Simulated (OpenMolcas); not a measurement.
**Multiconfigurational calculation, with input and output: V³⁺**

- system: V³⁺, among 6 point charges of −1 e at 2.11 Å, tetragonal octahedron (D4h), axial distortion 0.97, whose field is part of the energies.
- method: state-averaged CASSCF, active space 2 electrons in the shell 3d, basis ANO-RCC-VDZP, DKH2 scalar Hamiltonian, spin-orbit coupling by RASSI with atomic mean-field integrals (OpenMolcas)

### The input
```
&GATEWAY
Coord
1

V 0.0 0.0 0.0
Basis=ANO-RCC-VDZP
Group=XYZ
NoMove
AngMom=0.0 0.0 0.0
AMFI
XField
3 Angstrom 0
2.110000 0.000000 0.000000 -1.000000
0.000000 2.110000 0.000000 -1.000000
0.000000 0.000000 2.046700 -1.000000
&SEWARD
&RASSCF
FileOrb=start.orb
Symmetry=1
Spin=3
nActEl=2 0 0
Inactive=3 6
Ras2=5 0
CIRoot=10 10 1
SDav=10
CIMx=300
Iter=120 100
PrWF=0.3
OrbListing=Nothing
MaxOrb=0
>>> COPY $Project.JobIph JOB001
&RASSCF
FileOrb=start.orb
Symmetry=1
Spin=1
nActEl=2 0 0
Inactive=3 6
Ras2=5 0
CIRoot=15 15 1
SDav=15
CIMx=300
Iter=120 100
PrWF=0.3
OrbListing=Nothing
MaxOrb=0
>>> COPY $Project.JobIph JOB002
&RASSI
NrOfJobIphs=2 10 15
1 2 3 4 5 6 7 8 9 10
1 2 3 4 5 6 7 8 9 10 11 12 13 14 15
IphNames
JOB001
JOB002
EJob
SpinOrbit
DIPRint=1.0
SOCoupling=1000.0
Subsets=2
Property=9
'ANGMOM' 1 'ANGMOM' 2 'ANGMOM' 3 'MLTPL  1' 1 'MLTPL  1' 2 'MLTPL  1' 3
'AMFI' 1 'AMFI' 2 'AMFI' 3
SOProperty=3
'ANGMOM' 1 'ANGMOM' 2 'ANGMOM' 3
```

The file start.orb holds starting orbitals from an earlier step. A driver script formed the levels outside the program, from RASSI's spin-orbit matrix and the active-space energies, averaged over the components of each term or state.

Hardware: 1 thread of Arm Neoverse V1, 24 GiB of memory available, shared host.

Launched with:
```bash
OMP_NUM_THREADS=1 MOLCAS_MEM=1689 MOLCAS_PROJECT=a pymolcas a.inp > a.log  # once for each step of the input, in one work folder
```

### Output (extracts)
```
--- SEWARD ---
Basis set label: V.ANO-RCC...5S4P2D1F.

      Electronic valence basis set:
      ------------------
      Associated Effective Charge  23.000000 au
      Associated Actual Charge     23.000000 au
      Nuclear Model: Point charge

      Shell  nPrim  nBasis  Cartesian Spherical Contaminant
         s      21       5        X
         p      15       4        X
         d      10       2                 X
         f       6       1                 X
                  Relativistic Douglas-Kroll-Hess integrals:
                    - DKH order of Hamiltonian: 2
                    - DKH order of Properties : 0
                  Atomic mean-field integrals
--- RASSCF ---
Wave function specifications:
      -----------------------------

      Number of closed shell electrons          18
      Number of electrons in active shells       2
      Max number of holes in RAS1 space          0
      Max nr of electrons in RAS3 space          0
      Number of inactive orbitals                9
      Number of active orbitals                  5
      Number of secondary orbitals              20
      Spin quantum number                      1.0
      State symmetry                             1
Orbital specifications:
      -----------------------

      Symmetry species                           1   2
                                                ag  au
      Frozen orbitals                            0   0
      Inactive orbitals                          3   6
      Active orbitals                            5   0
      RAS1 orbitals                              0   0
      RAS2 orbitals                              5   0
      RAS3 orbitals                              0   0
      Secondary orbitals                         7  13
      Deleted orbitals                           0   0
      Number of basis functions                 15  19
      Number of CSFs                            10
      Number of root(s) required                10
      Iter CI   SX   CI       RASSCF       Energy    max ROT     max BLB   max BLB  Level Ln srch  Step   QN
          iter iter root      energy       change     param      element    value   shift minimum  type update
 Nr of preliminary CI iterations:   1
        1   1    6    0  -950.74856784    0.00E+00   2.32E-01*   6  12 2 -3.27E-01*  0.23   0.00    SX    NO
        2   1    5    0  -950.91332538   -1.65E-01*  1.29E-02    4  10 2  1.07E-01*  0.41   0.00    SX    NO
        3   1    5    0  -950.91792917   -4.60E-03* -8.01E-03    2  11 2  7.24E-03*  0.39   0.00    SX    NO
        4   1    4    0  -950.91808641   -1.57E-04* -4.46E-04    4  10 2  3.72E-03*  0.39   0.00    SX    NO
        5   1    4    0  -950.91809289   -6.48E-06* -3.92E-04    4  10 2  2.69E-04*  0.39   1.13    QN   YES
        6   1    3    0  -950.91809320   -3.12E-07* -4.79E-06    4   7 2 -2.14E-05   0.39   1.00    QN   YES
        7   1    3    0  -950.91809320   -3.50E-10   1.06E-06    4   7 2 -4.71E-06   0.39   1.28    QN   YES
      Convergence after  7 iterations
        8   1    3    0  -950.91809320   -1.71E-11   1.06E-06    6  12 2 -5.74E-08   0.39   1.28    QN   YES
      Natural orbitals and occupation numbers for root  1
      sym 1:   0.844583   0.844583   0.000000   0.155417   0.155417
      Natural orbitals and occupation numbers for root  2
      sym 1:   0.844583   0.155417   0.155417   0.844583   0.000000
      Natural orbitals and occupation numbers for root  3
      sym 1:   0.171203  -0.000000   0.828797   0.828797   0.171203
::    RASSCF root number  1 Total energy:   -950.94727944
::    RASSCF root number  2 Total energy:   -950.94727944
::    RASSCF root number  3 Total energy:   -950.94657379
::    RASSCF root number  4 Total energy:   -950.93861930
::    RASSCF root number  5 Total energy:   -950.93861930
::    RASSCF root number  6 Total energy:   -950.93793736
::    RASSCF root number  7 Total energy:   -950.92781684
::    RASSCF root number  8 Total energy:   -950.86761211
::    RASSCF root number  9 Total energy:   -950.86459724
::    RASSCF root number 10 Total energy:   -950.86459724
--- RASSCF ---
Wave function specifications:
      -----------------------------

      Number of closed shell electrons          18
      Number of electrons in active shells       2
      Max number of holes in RAS1 space          0
      Max nr of electrons in RAS3 space          0
      Number of inactive orbitals                9
      Number of active orbitals                  5
      Number of secondary orbitals              20
      Spin quantum number                      0.0
      State symmetry                             1
Orbital specifications:
      -----------------------

      Symmetry species                           1   2
                                                ag  au
      Frozen orbitals                            0   0
      Inactive orbitals                          3   6
      Active orbitals                            5   0
      RAS1 orbitals                              0   0
      RAS2 orbitals                              5   0
      RAS3 orbitals                              0   0
      Secondary orbitals                         7  13
      Deleted orbitals                           0   0
      Number of basis functions                 15  19
      Number of CSFs                            15
      Number of root(s) required                15
      Iter CI   SX   CI       RASSCF       Energy    max ROT     max BLB   max BLB  Level Ln srch  Step   QN
          iter iter root      energy       change     param      element    value   shift minimum  type update
 Nr of preliminary CI iterations:   1
        1   1    4    0  -950.84557116    0.00E+00  -1.26E-02    8  15 1 -5.55E-03*  0.39   0.00    SX    NO
        2   1    4    0  -950.84617136   -6.00E-04*  8.37E-04    6  12 2 -6.81E-03*  0.38   0.00    SX    NO
        3   1    4    0  -950.84619842   -2.71E-05*  5.39E-04    6  12 2 -5.53E-04*  0.38   0.00    SX    NO
        4   1    4    0  -950.84619988   -1.46E-06* -7.87E-05    6  12 2 -2.97E-04*  0.38   0.00    SX    NO
        5   1    3    0  -950.84619996   -8.47E-08*  3.72E-05    6  12 2 -4.43E-05   0.38   1.29    QN   YES
        6   1    3    0  -950.84619997   -5.47E-09  -1.75E-06    2  10 2  2.80E-06   0.38   0.98    QN   YES
      Convergence after  6 iterations
        7   1    3    0  -950.84619997   -1.61E-11  -1.75E-06    5  11 2  6.60E-07   0.38   0.98    QN   YES
      Natural orbitals and occupation numbers for root  1
      sym 1:   0.686686   0.313314  -0.000000   0.686686   0.313314
      Natural orbitals and occupation numbers for root  2
      sym 1:   0.686686   0.000000   0.313314   0.313314   0.686686
      Natural orbitals and occupation numbers for root  3
      sym 1:   0.415134  -0.000000   0.415134   0.584866   0.584866
::    RASSCF root number  1 Total energy:   -950.88232374
::    RASSCF root number  2 Total energy:   -950.88232374
::    RASSCF root number  3 Total energy:   -950.88117543
::    RASSCF root number  4 Total energy:   -950.87895435
::    RASSCF root number  5 Total energy:   -950.87749455
::    RASSCF root number  6 Total energy:   -950.84803325
::    RASSCF root number  7 Total energy:   -950.84803325
::    RASSCF root number  8 Total energy:   -950.84682892
::    RASSCF root number  9 Total energy:   -950.84447846
::    RASSCF root number 10 Total energy:   -950.84274656
::    RASSCF root number 11 Total energy:   -950.84039175
::    RASSCF root number 12 Total energy:   -950.84039175
::    RASSCF root number 13 Total energy:   -950.83949842
::    RASSCF root number 14 Total energy:   -950.83778761
::    RASSCF root number 15 Total energy:   -950.70253776
--- RASSI ---
SPIN-FREE ENERGIES:
  (Shifted by EMIN (a.u.) =       -950.9472794353)

 SF State       Relative EMIN(au)   Rel lowest level(eV)    D:o, cm**(-1)      L_eff

     1             0.0000000000        0.0000000000              0.0000         3.0
     2             0.0000000000        0.0000000000              0.0000         3.0
     3             0.0007056418        0.0192014909            154.8705         3.0
     4             0.0086601397        0.2356544075           1900.6810         3.0
     5             0.0086601397        0.2356544075           1900.6810         3.0
     6             0.0093420715        0.2542107158           2050.3477         3.0
     7             0.0194625997        0.5296043166           4271.5469         3.0
    11             0.0649556994        1.7675346244          14256.1282         2.1
    12             0.0649556994        1.7675346244          14256.1282         2.1
    13             0.0661040059        1.7987816358          14508.1523         2.1
    14             0.0683250825        1.8592202096          14995.6223         2.3
    15             0.0697848854        1.8989434698          15316.0120         2.2
     8             0.0796673273        2.1678584153          17484.9573         1.0
    10             0.0826821919        2.2498970591          18146.6436         1.0
     9             0.0826821919        2.2498970591          18146.6436         1.0
    16             0.0992461815        2.7006261783          21782.0191         4.0
    17             0.0992461815        2.7006261783          21782.0191         4.0
    18             0.1004505172        2.7333978227          22046.3402         4.0
    19             0.1028009802        2.7973571782          22562.2072         4.0
    20             0.1045328750        2.8444844374          22942.3142         3.9
    21             0.1068876830        2.9085620276          23459.1348         4.0
    22             0.1068876830        2.9085620276          23459.1348         4.0
    23             0.1077810199        2.9328709622          23655.1996         3.9
    24             0.1094918214        2.9794242439          24030.6771         3.9
    25             0.2447416719        6.6597601635          53714.5882         0.1
     Dipole printing threshold changed to   1.00000000E+00
Eigenvalues of complex Hamiltonian:
   -----------------------------------
  (Shifted by EMIN (a.u.) =       -950.9472794353)

 SO State       Relative EMIN(au)   Rel lowest level(eV)    D:o, cm**(-1)     J-value

     1            -0.0011129894        0.0000000000              0.0000         1.7
     2            -0.0009487491        0.0044692058             36.0466         2.0
     3            -0.0005215385        0.0160941986            129.8085         2.0
     4            -0.0005215385        0.0160941986            129.8085         2.0
     5            -0.0005086594        0.0164446589            132.6351         2.1
     6             0.0007305362        0.0501648867            404.6071         2.3
     7             0.0009915115        0.0572663879            461.8846         3.1
     8             0.0009915115        0.0572663879            461.8846         3.1
     9             0.0017131403        0.0769029072            620.2638         3.2
    10             0.0083549788        0.2576365415           2077.9788         2.4
    11             0.0084188509        0.2593745882           2091.9971         2.5
    12             0.0084881072        0.2612591485           2107.1971         2.5
    13             0.0084881072        0.2612591485           2107.1971         2.5
    14             0.0088966811        0.2723770112           2196.8688         2.5
    15             0.0090885043        0.2775967871           2238.9691         2.8
    16             0.0095203943        0.2893491128           2333.7580         2.9
    17             0.0095203943        0.2893491128           2333.7580         2.9
    18             0.0097440971        0.2954363746           2382.8551         3.1
    19             0.0196249660        0.5643085161           4551.4551         2.9
    20             0.0196294181        0.5644296637           4552.4323         2.7
    21             0.0196294181        0.5644296637           4552.4323         2.7
    22             0.0648883286        1.7959873586          14485.6150         1.8
    23             0.0648883286        1.7959873586          14485.6150         1.8
    24             0.0660345968        1.8271789036          14737.1917         1.1
    25             0.0681991057        1.8860781934          15212.2465         2.1
    26             0.0696615920        1.9258744721          15533.2252         1.4
    27             0.0795380986        2.1946279084          17700.8678         1.1
    28             0.0796322210        2.1971891096          17721.5253         1.1
    29             0.0796322210        2.1971891096          17721.5253         1.1
    30             0.0821931197        2.2668747119          18283.5776         1.0
    31             0.0824340669        2.2734312209          18336.4594         1.5
    32             0.0828230292        2.2840154227          18421.8267         1.5
    33             0.0828230292        2.2840154227          18421.8267         1.5
    34             0.0832777965        2.2963902716          18521.6366         1.0
    35             0.0833164224        2.2974413360          18530.1140         1.0
    36             0.0992607636        2.7313089638          22029.4925         2.9
    37             0.0992607636        2.7313089638          22029.4925         2.9
    38             0.1004643628        2.7640605661          22293.6519         3.5
    39             0.1028106054        2.8279050781          22808.5927         1.6
    40             0.1045472858        2.8751625594          23189.7499         1.7
    41             0.1068973007        2.9391097221          23705.5186         3.8
Weights of the five most important spin-orbit-free states for each spin-orbit state.

 SO State  Total energy (au)           Spin-free states, spin, and weights
 -------------------------------------------------------------------------------------------------------
    1        -0.001113       2 1.0  0.4883    1 1.0  0.4883    6 1.0  0.0151    5 1.0  0.0040    4 1.0  0.0040
    2        -0.000949       2 1.0  0.4948    1 1.0  0.4948    5 1.0  0.0050    4 1.0  0.0050   13 0.0  0.0002
    3        -0.000522       2 1.0  0.7156    3 1.0  0.2731    6 1.0  0.0070    4 1.0  0.0037    1 1.0  0.0004
    4        -0.000522       1 1.0  0.7156    3 1.0  0.2731    6 1.0  0.0070    5 1.0  0.0037    2 1.0  0.0004
    5        -0.000509       3 1.0  0.5418    1 1.0  0.2133    2 1.0  0.2133    4 1.0  0.0157    5 1.0  0.0157
    6         0.000731       1 1.0  0.4936    2 1.0  0.4936    4 1.0  0.0064    5 1.0  0.0064   19 0.0  0.0001
    7         0.000992       3 1.0  0.7114    2 1.0  0.1432    1 1.0  0.1308    4 1.0  0.0061    5 1.0  0.0056
    8         0.000992       3 1.0  0.7114    1 1.0  0.1432    2 1.0  0.1308    5 1.0  0.0061    4 1.0  0.0056
    9         0.001713       3 1.0  0.4339    1 1.0  0.2824    2 1.0  0.2824    4 1.0  0.0006    5 1.0  0.0006
   10         0.008355       4 1.0  0.4097    5 1.0  0.4097    6 1.0  0.1797    2 1.0  0.0004    1 1.0  0.0004
   11         0.008419       4 1.0  0.4870    5 1.0  0.4870    7 1.0  0.0156    1 1.0  0.0051    2 1.0  0.0051
   12         0.008488       5 1.0  0.7909    6 1.0  0.1805    7 1.0  0.0142    3 1.0  0.0124    1 1.0  0.0015
```

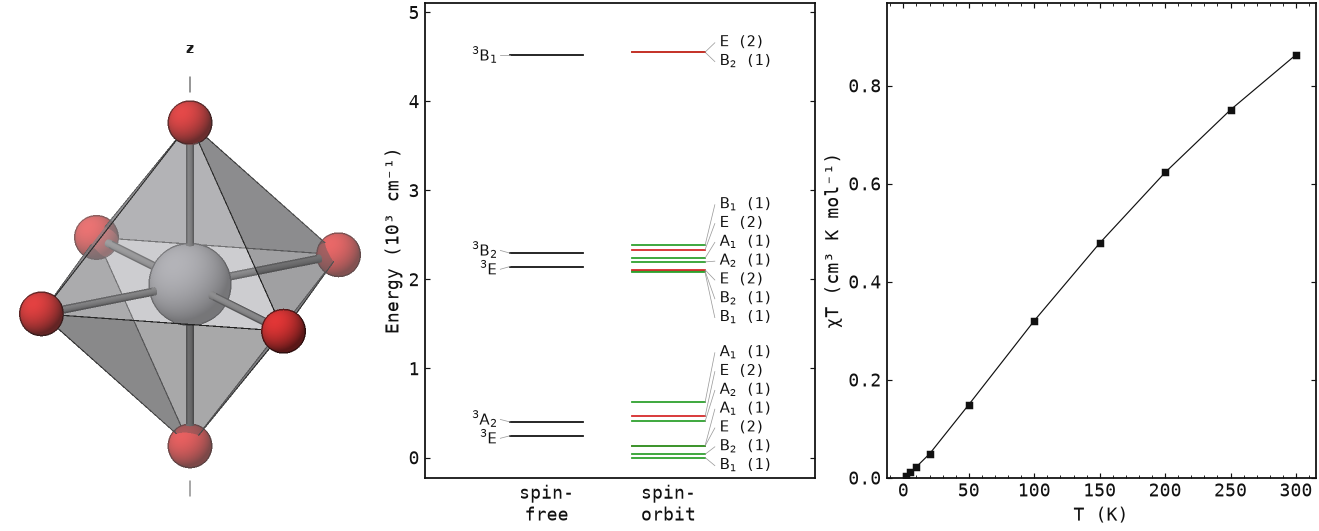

V³⁺ (3d²) among 6 point charges of −1 e at 2.11 Å, arranged as: tetragonal octahedron (D4h), axial distortion 0.97, with its levels and susceptibility. Labels give the representation in O, Td, D4 or D3 as the site allows (double group for half-integer spin) where it could be assigned and, in brackets, the degeneracy; spin-free states, where drawn, share the zero of the spin-orbit levels. Powder susceptibility by Van Vleck's formula. The ground level is B₁, non-degenerate, 100 % from states of spin multiplicity 3. The next level lies at 36 cm⁻¹ (B₂). The lowest spin-free state is ³E, from the free-ion F term; of the same spin there follow at 155 cm⁻¹ (³A₂), 1,900 cm⁻¹ (³E) and 2,050 cm⁻¹ (³B₂) above it. χT is close to 0 cm³ K mol⁻¹ at 2 K and 0.863 at 300 K, an effective moment of 2.63 μB.

### Results in brief

```tsv
quantity	value
outcome	converged
energy of the lowest spin-free term	−950.94728 hartree
energy of the lowest spin-orbit level	−950.94839 hartree
largest spread among components of a term	0.0 cm⁻¹
wall time	5.5 s
peak memory	0.35 GiB
```

### Remarks

Without dynamic correlation the splittings between terms come out too large, often by 20 to 50 %. Limits: point charges lack covalency, field too small at true ligand charges.
